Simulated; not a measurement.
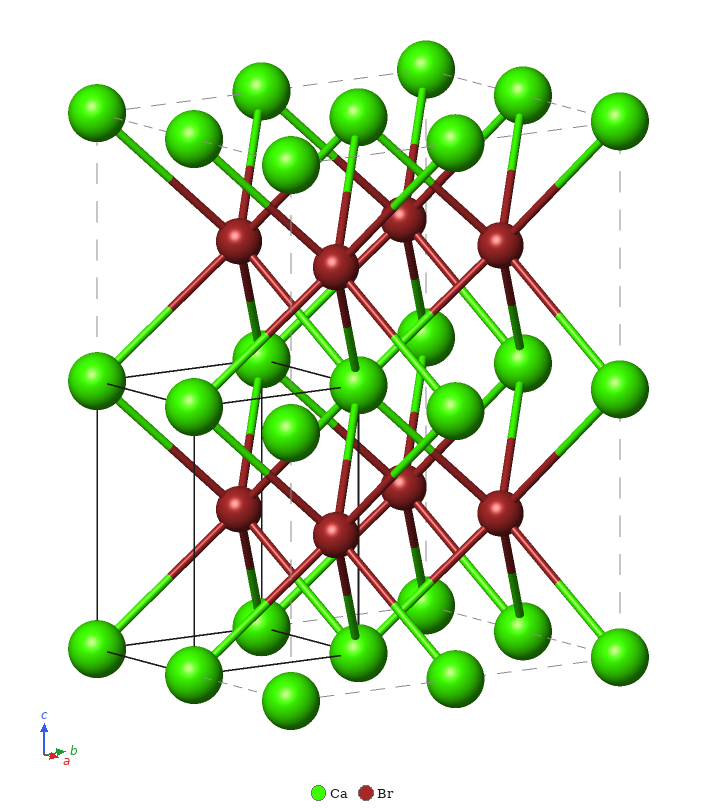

Figure: ball-and-stick view slightly off an axis. The solid box is one simulation cell, and 2×2×2 cells are shown.

The input:
```yaml
crystal:
  lattice:
    - [4.0274186544, 0.0, 0.0]
    - [-2.0137093272, 3.4878468664, 0.0]
    - [0.0, 0.0, 4.1063100586]
  atoms:
    - { symbol: Ca, position: [0.0, 0.0, 0.0] }
    - { symbol: Br, position: [0.3333333333, 0.6666666667, 0.5] }
basis:
  ecutwfc: 420
kpoints:
  mp_grid: { grid: [15, 15, 12] }
hamiltonian:
  xc: lda
scf:
  occupations: { method: gaussian, width: 0.15 }
output:
  forces: true
  stress: true
  eigenvalues: true
```
Run as:
```sh
dft run input.yaml --threads 1 --pin off --max-ram 1228MiB --backend cpu --events-out ev --progress --plain --runs-dir out
```

Calculation details: DFT LDA, scalar-relativistic, plane waves, PAW; plane-wave cutoff 420 eV, 15×15×12 k-points, Gaussian smearing of 0.15 eV, no spin polarisation.

What is the electronic character?

Answer. A metal: bands cross the Fermi level.

What pressure does the calculation give for this cell?

Answer. The computed pressure is -3.3 GPa (stretched: it would shrink). The stress isn't hydrostatic: its largest component is 4.1 GPa.

Provenance: a structure listed in the Materials Project. The cell was then strained or its atoms displaced on purpose. A calculation with the program used it as input.

The LDA single point behind this (2 atoms in its input) took 15 s on one thread (processor not recorded). The program was a development build.
